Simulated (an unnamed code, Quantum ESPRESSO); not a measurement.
# H (I4/mmm): third-order response, part 2 of 3

Which lines does H (I4/mmm) show in Raman and infrared spectra?

Quantum ESPRESSO 8.0 development, patched; DFT LDA, scalar-relativistic, plane waves, PseudoDojo norm-conserving pseudopotentials.

So far. Step 2 (A probe with smearing): A gap of 8.3 eV opens on this mesh, so the crystal is taken as an insulator; the start stands at 0.83 GPa. Step 4 (Self-consistent run for the response): The cell stands at -0.027 GPa, close enough for phonons. The relaxed cell has a = 2.813, c = 3.853 Å (conventional setting).

**5. Zone-centre response**

At q = 0 one unit cell holds all displacements; symmetry groups them into irreducible representations that are solved one by one. The response to a field gives ε∞ and the Born charges, which polar modes need. Third-order response adds the Raman tensors.

The input, ph.in:

```
phonons
&INPUTPH
  prefix = 'x'
  outdir = './tmp'
  fildyn = 'g.dyn'
  tr2_ph = 1.0d-18
  epsil  = .true.
  lraman = .true.
  elop   = .true.
/
0.000000000000 0.000000000000 0.000000000000
```

Launch:

```sh
> OMP_NUM_THREADS=1 mpirun -n 2 ph.x -nk 2 -in ph.in > ph.out
```

Log:

```text
[banners, grids, parts of the stress and lines that vanish by symmetry left out]
[banner, memory and clock lines left out]
Program PHONON v.8.0dev

     Dynamical matrices for q-points given in input
     (   1q-points):
       N         xq(1)         xq(2)         xq(3)
       1   0.000000000   0.000000000   0.000000000

     ./tmp/x.save/

     IMPORTANT: XC functional enforced from input :
     Exchange-correlation= PW
                           (   1   4   0   0   0   0   0)
     Any further DFT definition will be discarded
     Please, verify this is what you really want

     G-vector sticks info

     Reading collected, re-writing distributed wavefunctions in ./tmp/

     Number and degeneracy of irreps per q-point
       N         xq(1)         xq(2)         xq(3)   N irreps
       1   0.000000000   0.000000000   0.000000000       4
        1   2   1   2

     Calculation of q =    0.0000000   0.0000000   0.0000000

     phonons

     bravais-lattice index     =            0
     lattice parameter (alat)  =       5.2329  a.u.
     unit-cell volume          =     102.8694 (a.u.)^3
     number of atoms/cell      =            2
     number of atomic types    =            1
     kinetic-energy cut-off    =      74.0000  Ry
     charge density cut-off    =     296.0000  Ry
     convergence threshold     =      1.0E-18
     beta                      =       0.7000
     number of iterations used =            4
     Exchange-correlation= PW
                           (   1   4   0   0   0   0   0)

     celldm(1)=    5.23291  celldm(2)=    0.00000  celldm(3)=    0.00000
     celldm(4)=    0.00000  celldm(5)=    0.00000  celldm(6)=    0.00000

     crystal axes: (cart. coord. in units of alat)
               a(1) = ( -0.5079  0.5079  0.6958 )
               a(2) = (  0.5079 -0.5079  0.6958 )
               a(3) = (  0.5079  0.5079 -0.6958 )

     reciprocal axes: (cart. coord. in units 2 pi/alat)
               b(1) = (  0.0000  0.9845  0.7186 )
               b(2) = (  0.9845  0.0000  0.7186 )
               b(3) = (  0.9845  0.9845  0.0000 )

     Atoms inside the unit cell:

     Cartesian axes

     site n.  atom      mass           positions (alat units)
        1  H       1.0080   tau(    1) = (    0.00000    0.00000    1.25253  )
        2  H       1.0080   tau(    2) = (    0.00000    0.00000    0.13904  )

     Computing dynamical matrix for
                    q = (   0.0000000   0.0000000   0.0000000 )

     17 Sym.Ops. (with q -> -q+G )

     G cutoff =  205.3142  (   8871 G-vectors)     FFT grid: ( 30, 30, 30)
     number of k points=    59
                       cart. coord. in units 2pi/alat
        k(    1) = (   0.0000000   0.0000000   0.0000000), wk =   0.0039062
        k(    2) = (   0.1230609   0.1230609   0.0000000), wk =   0.0156250
        k(    3) = (   0.2461218   0.2461218   0.0000000), wk =   0.0156250
        [... further k-points left out ...]

     PseudoPot. # 1 for H  read from file:
     ./pseudo/H.upf
     Pseudo is Norm-conserving, Zval =  1.0

     Mode symmetry, D_4h(4/mmm) point group:

     Electric field:
     Dielectric constant
     Born effective charges as d Force / d E
     Raman tensor
     Electro-optic tensor

     Atomic displacements:
     There are    4 irreducible representations

     Representation     1      1 modes -  To be done

     Representation     2      2 modes -  To be done

     Representation     3      1 modes -  To be done

     Representation     4      2 modes -  To be done

     Alpha used in Ewald sum =   2.8000

     Electric Fields Calculation

     The passes end when |ddv_scf|^2 is under  2.1E-19 (on this mesh; tr2_ph alone asks  1.0E-18)

      iter #   1   av.it.:   4.9
      thresh= 1.000E-02 alpha_mix =  0.700 |ddv_scf|^2 =  3.293E-08

      [... iterations left out ...]
      iter #   7   av.it.:   7.0
      thresh= 9.384E-11 alpha_mix =  0.700 |ddv_scf|^2 =  1.180E-22

     End of electric fields calculation

          Dielectric constant in cartesian axis

          (       1.878116794       0.000000000       0.000000000 )
          (       0.000000000       1.878116794       0.000000000 )
          (       0.000000000       0.000000000       2.288759112 )

          Effective charges (d Force / dE) in cartesian axis without acoustic sum rule applied (asr)

           atom    1  H     Mean Z*:        0.00002
      Ex  (        0.00002        0.00000       -0.00000 )
      Ey  (        0.00000        0.00002       -0.00000 )
      Ez  (       -0.00000       -0.00000        0.00001 )
           atom    2  H     Mean Z*:        0.00002
      Ex  (        0.00002       -0.00000       -0.00000 )
      Ey  (       -0.00000        0.00002       -0.00000 )
      Ez  (       -0.00000       -0.00000        0.00001 )

          Effective charges Sum: Mean:        0.00003
              0.00003        0.00000       -0.00000
             -0.00000        0.00003       -0.00000
             -0.00000       -0.00000        0.00003

          Effective charges (d Force / dE) in cartesian axis with asr applied:
           atom    1  H     Mean Z*:        0.00000
      E*x (        0.00000        0.00000        0.00000 )
      E*y (        0.00000        0.00000        0.00000 )
      E*z (        0.00000        0.00000        0.00000 )
           atom    2  H     Mean Z*:       -0.00000
      E*x (       -0.00000       -0.00000       -0.00000 )
      E*y (       -0.00000       -0.00000       -0.00000 )
      E*z (        0.00000        0.00000        0.00000 )

     Calling punch_plot_e
     Writing on file  drho

     Computing Pc [DH,Drho] |psi>

     Derivative coefficient:  0.001000    Threshold: 1.00E-12
     Non-scf  u_k: avg # of iterations =  9.0
     Non-scf Du_k: avg # of iterations = 13.8

          Dielectric constant from finite-differences

          (       1.878105421       0.000000000       0.000000000 )
          (       0.000000000       1.878105421       0.000000000 )
          (       0.000000000       0.000000000       2.288768413 )

              Electro-optic tensor is defined as
            the derivative of the dielectric tensor
              with respect to one electric field
                 units are Rydberg a.u.

            to obtain the static chi^2 multiply by 1/2

            to convert to pm/Volt multiply per 2.7502

          Electro-optic tensor in cartesian axis:

          (      -0.000000000      -0.000000000      -0.000000000 )
          (      -0.000000000       0.000000000      -0.000000000 )
          (      -0.000000000      -0.000000000      -0.000000000 )

          (      -0.000000000      -0.000000000      -0.000000000 )
          (      -0.000000000       0.000000000      -0.000000000 )
          (      -0.000000000      -0.000000000      -0.000000000 )

          (      -0.000000000       0.000000000      -0.000000000 )
          (      -0.000000000       0.000000000      -0.000000000 )
          (      -0.000000000      -0.000000000      -0.000000000 )

          Electro-optic tensor: contribution #   1

          (       0.000000000       0.000000000      -0.000000000 )
          (       0.000000000      -0.000000000      -0.000000000 )
          (      -0.000000000      -0.000000000      -0.000000000 )

          (       0.000000000      -0.000000000      -0.000000000 )
          (      -0.000000000      -0.000000000      -0.000000000 )
          (      -0.000000000      -0.000000000      -0.000000000 )

          (      -0.000000000      -0.000000000      -0.000000000 )
          (      -0.000000000      -0.000000000      -0.000000000 )
          (      -0.000000000      -0.000000000      -0.000000000 )

          Electro-optic tensor: contribution #   2

          (       0.000000000       0.000000000       0.000000000 )
          (       0.000000000       0.000000000       0.000000000 )
          (       0.000000000       0.000000000       0.000000000 )

          (      -0.000000000       0.000000000      -0.000000000 )
          (       0.000000000       0.000000000       0.000000000 )
          (       0.000000000       0.000000000       0.000000000 )

          (       0.000000000       0.000000000       0.000000000 )
          (       0.000000000       0.000000000       0.000000000 )
          (       0.000000000       0.000000000       0.000000000 )

     Computing Second order response

      iter #   1   av.it.:   5.5
      thresh= 1.000E-02 alpha_mix =  0.700 |ddv_scf|^2 =  1.648E-07

      [... iterations left out ...]
      iter #   7   av.it.:   7.6
      thresh= 2.752E-11 alpha_mix =  0.700 |ddv_scf|^2 =  2.350E-22

          Raman tensor (au^-1) in cartesian axis

           atom      1
          (      -0.000000000      -0.000000000      -0.413987631 )
          (      -0.000000000      -0.000000000      -0.000000000 )
          (      -0.413987631      -0.000000000      -0.000000000 )

          (      -0.000000000      -0.000000000      -0.000000000 )
          (      -0.000000000      -0.000000000      -0.413987631 )
          (      -0.000000000      -0.413987631      -0.000000000 )

          (      -0.882029395       0.000000000      -0.000000000 )
          (      -0.000000000      -0.882029395      -0.000000000 )
          (      -0.000000000      -0.000000000      -1.857226252 )

           atom      2
          (      -0.000000000       0.000000000       0.413987631 )
          (       0.000000000      -0.000000000      -0.000000000 )
          (       0.413987631      -0.000000000      -0.000000000 )

          (      -0.000000000      -0.000000000       0.000000000 )
          (      -0.000000000      -0.000000000       0.413987631 )
          (      -0.000000000       0.413987631      -0.000000000 )

          (       0.882029395       0.000000000      -0.000000000 )
          (       0.000000000       0.882029395      -0.000000000 )
          (      -0.000000000      -0.000000000       1.857226252 )

     Raman tensor (A^2)

     atom #    1    pol.  1
     -0.254500656127E-14     -0.152700393676E-14     -0.948999627559E+00
[...]
atom #    1    pol.  2
[...]
atom #    1    pol.  3
[...]
atom #    2    pol.  1
[...]
atom #    2    pol.  2
[...]
atom #    2    pol.  3
[...]
Representation #   1 mode #   1

     Self-consistent Calculation

[...]
[... iterations left out ...]
[...]
End of self-consistent calculation

     Convergence has been achieved

     Representation #   2 modes #   2   3

     Self-consistent Calculation

     The passes end when |ddv_scf|^2 is under  4.6E-19 (on this mesh; tr2_ph alone asks  1.0E-18)

[...]
[... iterations left out ...]
[...]
End of self-consistent calculation

     Convergence has been achieved

     Representation #   3 mode #   4

     Self-consistent Calculation

[...]
[... iterations left out ...]
[...]
End of self-consistent calculation

     Convergence has been achieved

     Representation #   4 modes #   5   6

     Self-consistent Calculation

     The passes end when |ddv_scf|^2 is under  4.6E-19 (on this mesh; tr2_ph alone asks  1.0E-18)

      iter #   1   av.it.:   4.0
      thresh= 1.000E-02 alpha_mix =  0.700 |ddv_scf|^2 =  1.979E-08

      [... iterations left out ...]
      iter #   6   av.it.:   6.4
      thresh= 5.246E-10 alpha_mix =  0.700 |ddv_scf|^2 =  2.191E-21

     End of self-consistent calculation

     Convergence has been achieved

     Number of q in the star =    1
     List of q in the star:
          1   0.000000000   0.000000000   0.000000000

          Dielectric constant in cartesian axis

          (       1.878116794       0.000000000       0.000000000 )
          (       0.000000000       1.878116794       0.000000000 )
          (       0.000000000       0.000000000       2.288759112 )

          Effective charges (d Force / dE) in cartesian axis without acoustic sum rule applied (asr)

           atom    1  H     Mean Z*:        0.00002
      Ex  (        0.00002        0.00000       -0.00000 )
      Ey  (        0.00000        0.00002       -0.00000 )
      Ez  (       -0.00000       -0.00000        0.00001 )
           atom    2  H     Mean Z*:        0.00002
      Ex  (        0.00002       -0.00000       -0.00000 )
      Ey  (       -0.00000        0.00002       -0.00000 )
      Ez  (       -0.00000       -0.00000        0.00001 )

          Effective charges Sum: Mean:        0.00003
[...]
-0.00000        0.00003       -0.00000
             -0.00000       -0.00000        0.00003

          Effective charges (d Force / dE) in cartesian axis with asr applied:
           atom    1  H     Mean Z*:        0.00000
      E*x (        0.00000        0.00000        0.00000 )
      E*y (        0.00000        0.00000        0.00000 )
      E*z (        0.00000        0.00000        0.00000 )
           atom    2  H     Mean Z*:       -0.00000
      E*x (       -0.00000       -0.00000       -0.00000 )
      E*y (       -0.00000       -0.00000       -0.00000 )
      E*z (        0.00000        0.00000        0.00000 )

     Diagonalizing the dynamical matrix

     q = (    0.000000000   0.000000000   0.000000000 )

 **************************************************************************
     freq (    1) =       0.033235 [THz] =       1.108592 [cm-1]
     freq (    2) =       0.033235 [THz] =       1.108592 [cm-1]
     freq (    3) =       0.040419 [THz] =       1.348242 [cm-1]
     freq (    4) =       6.437542 [THz] =     214.733273 [cm-1]
     freq (    5) =       6.437542 [THz] =     214.733273 [cm-1]
     freq (    6) =     122.075767 [THz] =    4072.009282 [cm-1]
 **************************************************************************

     Mode symmetry, D_4h(4/mmm) point group:

     freq (   1-   2) =          1.1  [cm-1]   --> E_u  X_5' M_5'  I
     freq (   3-   3) =          1.3  [cm-1]   --> A_2u X_4' M_4'  I
     freq (   4-   5) =        214.7  [cm-1]   --> E_g  X_5  M_5   R
     freq (   6-   6) =       4072.0  [cm-1]   --> A_1g X_1  M_1   R
```

Numbers from this step:

```
miss of the charge sum rule                                       : 4.00e-5 e
largest acoustic frequency at the zone centre before the sum rule : 1.35 cm⁻¹
highest optical zone-centre mode (no LO-TO term)                  : 4072 cm⁻¹
lowest optical zone-centre mode                                   : 214.7 cm⁻¹
mean high-frequency dielectric constant                           : 2.015
```

The Born charge (rows field, columns displacement), before the sum rule vanishes on all sites.

High-frequency dielectric tensor:

```
1.88 0.00 0.00
0.00 1.88 0.00
0.00 0.00 2.29
```

The acoustic modes at Γ come out as far as 1.4 cm⁻¹ from zero, where they should vanish, a small numerical error; the Born charges miss their sum rule by 4.0e-5 e, which is good.

**6. Modes with the sum rule**

A rigid shift of the crystal must cost nothing, but grids and finite bases break this; the acoustic sum rule is imposed before the matrix is diagonalised again.

The input, dynmat.in:

```
&INPUT
  fildyn = 'g.dyn'
  asr    = 'crystal'
  fileig = 'dynmat.eig'
  lperm  = .true.
/
```

Launch:

```sh
> dynmat.x -in dynmat.in > dynmat.out
```

Log:

```text
[banner, memory and clock lines left out]
Program DYNMAT v.8.0dev

     Reading Dynamical Matrix from file g.dyn
     ...Force constants read
     ...epsilon and Z* read
     ...Raman cross sections read
     Acoustic Sum Rule: || Z*(ASR) - Z*(orig)|| =    3.938981E-05
     Acoustic Sum Rule: ||dyn(ASR) - dyn(orig)||=    1.989975E-07
     A direction for q was not specified:TO-LO splitting will be absent

     Polarizability (A^3 units)
     multiply by 0.747198 for Clausius-Mossotti correction (not under assume_isolated = 'mt')
         1.065202    0.000000    0.000000
         0.000000    1.065202    0.000000
         0.000000    0.000000    1.563333

     IR activities are in (D/A)^2/amu units
     Raman activities are in A^4/amu units
     multiply Raman by 0.311705 for Clausius-Mossotti correction (not under assume_isolated = 'mt')

# mode   [cm-1]    [THz]      IR          Raman   depol.fact
    1     -0.00   -0.0000    0.0000         0.0000    0.7500
    2      0.00    0.0000    0.0000         0.0000    0.1361
    3      0.00    0.0000    0.0000         0.0000    0.3623
    4    214.73    6.4375    0.0000        37.5250    0.7500
    5    214.73    6.4375    0.0000        37.5250    0.7500
    6   4072.01  122.0758    0.0000       753.0398    0.0411

Electronic dielectric permittivity tensor (relative, adimensional)
         1.878117    0.000000    0.000000
         0.000000    1.878117    0.000000
         0.000000    0.000000    2.288759

 ... with zone-center polar mode contributions
         1.878117   -0.000000    0.000000
        -0.000000    1.878117    0.000000
         0.000000    0.000000    2.288759
```

Unit eigenvectors of the mass-weighted matrix after the sum rule; no LO-TO term. Modes at Γ:

```csv
mode,frequency (cm⁻¹),symmetry
1,0.0,acoustic
2,0.0,acoustic
3,0.0,acoustic
4,214.7,Eg
5,214.7,Eg
6,4072.0,A1g
```

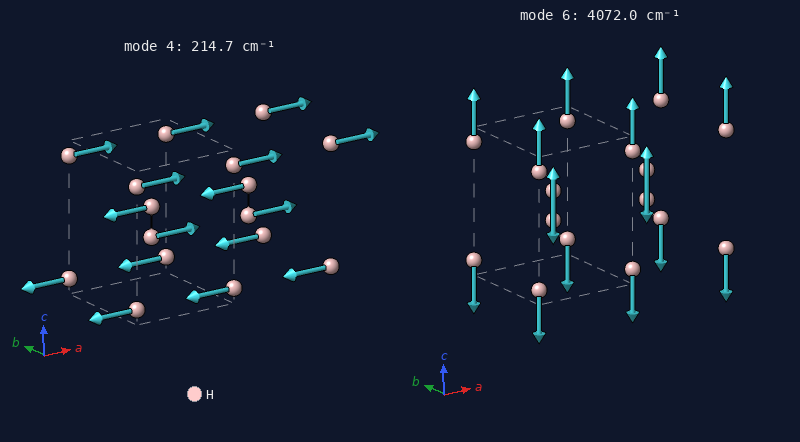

Displacement patterns of modes 4 and 6 at Γ; arrows are exaggerated. Bonds to atoms that aren't drawn are left out. 2×1×1 conventional cells are drawn. Some periodic images of atoms are drawn too.

Degenerate modes summed. Lines of the Raman spectrum (strongest = 100):

```csv
position (cm⁻¹),lines merged,label,"Raman activity, relative"
215,2,Eg,10
4072,1,A1g,100
```

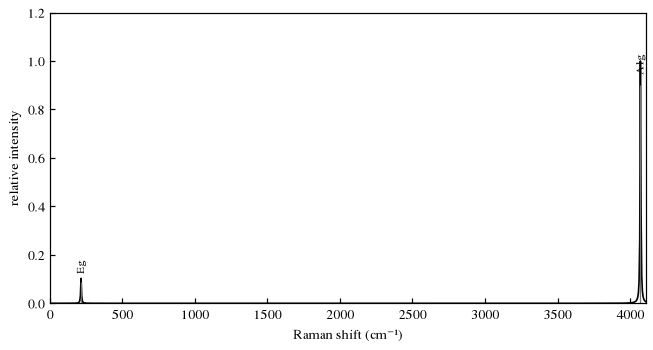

The Raman spectrum, broadened with Lorentzians of width 6 cm⁻¹; bars mark the lines.

The rule moves no optical mode by more than 0.1 cm⁻¹.

**7. Sum rules set otherwise (asr simple)**

The rule can be imposed in more than one way; the choices should agree where the raw error is small.

The input, dynmat.in:

```
&INPUT
  fildyn = 'g.dyn'
  asr    = 'simple'
  fileig = 'dynmat.eig'
  lperm  = .true.
/
```

Launch:

```sh
> dynmat.x -in dynmat.in > dynmat.out
```

Log:

```text
[banner, memory and clock lines left out]
Program DYNMAT v.8.0dev

     Reading Dynamical Matrix from file g.dyn
     ...Force constants read
     ...epsilon and Z* read
     ...Raman cross sections read
     A direction for q was not specified:TO-LO splitting will be absent

     Polarizability (A^3 units)
     multiply by 0.747198 for Clausius-Mossotti correction (not under assume_isolated = 'mt')
         1.065202    0.000000    0.000000
         0.000000    1.065202    0.000000
         0.000000    0.000000    1.563333

     IR activities are in (D/A)^2/amu units
     Raman activities are in A^4/amu units
     multiply Raman by 0.311705 for Clausius-Mossotti correction (not under assume_isolated = 'mt')

# mode   [cm-1]    [THz]      IR          Raman   depol.fact
    1     -0.00   -0.0000    0.0000         0.0000    0.7172
    2      0.00    0.0000    0.0000         0.0000    0.1394
    3      0.00    0.0000    0.0000         0.0000    0.0978
    4    214.73    6.4375    0.0000        37.5250    0.7500
    5    214.73    6.4375    0.0000        37.5250    0.7500
    6   4072.01  122.0758    0.0000       753.0398    0.0411

Electronic dielectric permittivity tensor (relative, adimensional)
         1.878117    0.000000    0.000000
         0.000000    1.878117    0.000000
         0.000000    0.000000    2.288759

 ... with zone-center polar mode contributions
         1.878117    0.000000    0.000000
         0.000000    1.878117    0.000000
         0.000000    0.000000    2.288759
```

Zone-centre frequencies as printed; negative means imaginary. Modes:

```csv
mode,frequency (cm⁻¹)
1,0
2,0
3,0
4,214.7
5,214.7
6,4072
```

Against the first rule no mode moves by more than 0.1 cm⁻¹.

(Part 2 of 3 ends here.)

[Host names and launcher messages were left out of these logs when they were recorded.]

[Logs are printed without paths, hosts, clocks, repeated set-up lines and the standing remarks that a program may print on its own settings, such as how far it seeks lower states.]

[Hosts, paths, dates, database ids (printed as entryN), source tags and the programs' standing remarks are cut or masked in the printed files.]
